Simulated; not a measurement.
# Quasi-harmonic free energies of CdS

Hawleyite (CdS) in the cubic space group F4̄3m. Phonons at six volumes (PBE) give the vibrational free energy that is added to the static energy. Triangles mark the minima; the curves are shifted so that they don't overlap.

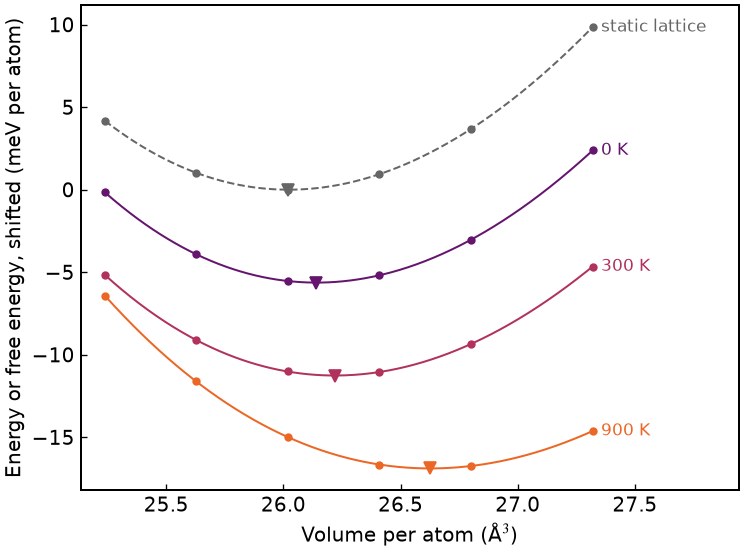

Zero-point vibrations alone move the best volume from 26.02 to 26.14 Å³ per atom, by 0.46 %. At 900 K the minimum lies at 26.63 Å³, 1.9 % above that at 0 K. Where phonons soften on expansion, a larger volume gains entropy, and with temperature that outweighs the elastic cost.

Values given without a source come from calculations.

The run (DFPT phonons, PBE, CdS, 2 atoms, k-mesh 8×8×8, cutoff 420 eV, q-mesh 4×4×4) took 2.9 min on 2 threads of Arm Neoverse V2, shared host.
